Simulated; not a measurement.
# BaFeO₂F: what the fields show

Input file:

```
crystal:
  lattice:
    - [4.05412, 0.0, 0.0]
    - [0.0, 4.05412, 0.0]
    - [0.0, 0.0, 4.217938]
  atoms:
    - { symbol: Ba, position: [0.0, 0.0, 0.0] }
    - { symbol: Fe, position: [0.5, 0.5, 0.5], spin: 3.13 }
    - { symbol: O, position: [0.5, 0.0, 0.5], spin: 0.19 }
    - { symbol: O, position: [0.0, 0.5, 0.5], spin: 0.19 }
    - { symbol: F, position: [0.5, 0.5, 0.0] }
basis:
  ecutwfc: 420
kpoints:
  mp_grid: { grid: [10, 10, 8] }
hamiltonian:
  xc: pbesol
scf:
  occupations: { method: gaussian, width: 0.1 }
output:
  forces: true
  stress: true
  eigenvalues: true
  populations: true
  write_density: true
  write_potential: true
  elf: true
  volumetric_format: npy
magnetization:
  spin_polarized: true
```

Run with:

```sh
dft run input.yaml --threads 2 --pin off --max-ram 5120MiB --backend cpu --events-out ev --progress --plain --runs-dir out
```

Below, planes, directions and counts refer to the conventional cell (a = 4.05 Å, b = 4.05 Å, c = 4.22 Å, α = 90.00°, β = 90.00°, γ = 90.00°).

Space group P4/mmm; a structure from a database of computed crystals, not necessarily the ambient phase; computed pressure about −10 GPa in this cell; spin-polarised.

The calculation used DFT PBEsol, scalar-relativistic, plane waves, PAW.

Core electrons are frozen (PAW), and the valence fields are smoothed inside the atomic spheres.

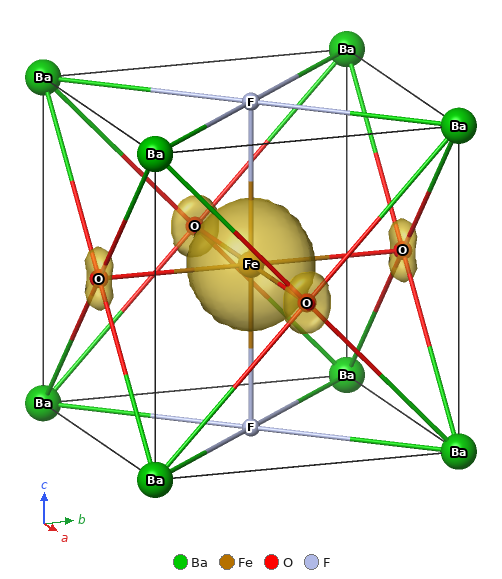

Figure 1. Isosurfaces of the spin density (up minus down) at +0.3 (yellow) and −0.3 e/Å³ (cyan), seen slightly off an axis. Sticks mark near contacts.

Question: Where is the spin, and how is it ordered?

Answer: The spin density sits on Fe: +3.3 μB in one cell of 5 atoms, with smaller moments on O (up to +0.21 μB) and F (up to +0.10 μB): parallel moments, as they must be, since the calculation's own cell holds one magnetic site. The cell of the calculation (5 atoms) carries 4.2 μB of net spin moment. Only one sign reaches the isovalue.

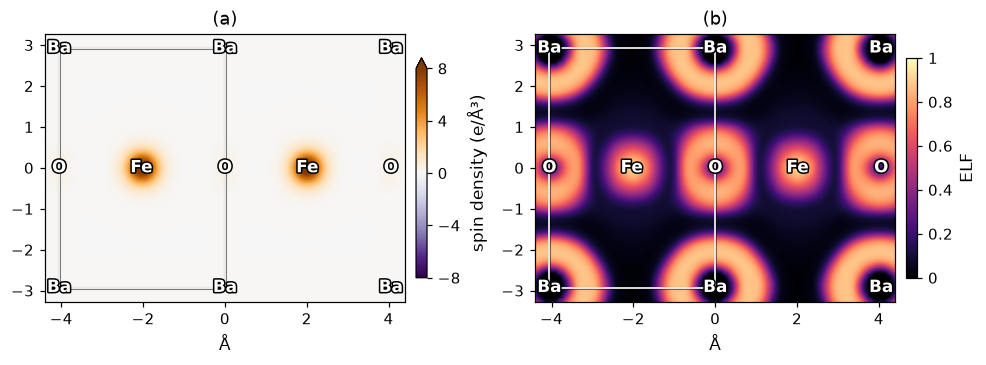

Figure 2. (a) spin density; (b) ELF on the (011) plane of the conventional cell.

Question: Interpret the plot.

Answer: The plane passes through Ba, Fe and O nuclei.
Fe–O (2.03 Å): the ELF peaks at about 0.80 in the valence shell of O, 0.6 Å from its nucleus, and is about 0.20 at the midpoint: no shared electron pair shows on this line.
Ba–O (2.93 Å): the ELF is about 0.10 at the midpoint; no shared electron pair shows on this line.
The features right at Ba and Fe lie inside the PAW spheres, where the map follows smoothed inner orbitals and isn't to be read closely.

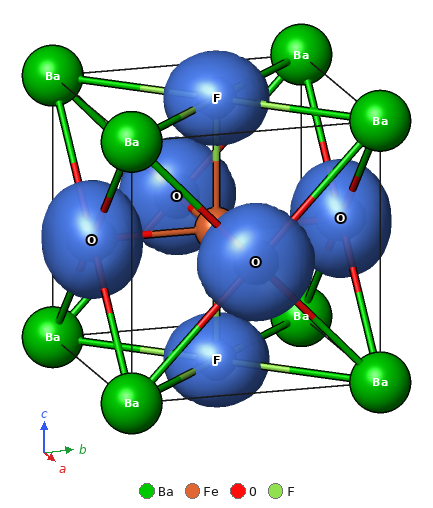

Figure 3. Isosurface of the electron localisation function at 0.7 (blue), seen slightly off an axis. Core shells and regions of very low density are left out. Sticks mark near contacts.

Question: What do the ELF domains correspond to?

Answer: The ELF exceeds this value in one region wrapped around F (its valence shell) and two regions wrapped around O (the valence shell of each), counted in one cell of 5 atoms. Regions shared between cells count once.


 Fe–F (2.11 Å): the ELF peaks at about 0.80 in the valence shell of F, 0.6 Å from its nucleus, and is about 0.10 at the midpoint: no localised pair shows between them.

Question: Does the calculation make it a metal, or give it a gap?

Answer: It is gapless in this calculation (a metal or semimetal); semilocal functionals without U, or without the true magnetic order, often close the gap of such compounds.

The PBEsol single point behind this (5 atoms in its input) took 34 s of wall time on 2 threads of Arm Neoverse V2, with a peak memory of 0.61 GiB. The host was shared, and the program was a development build.
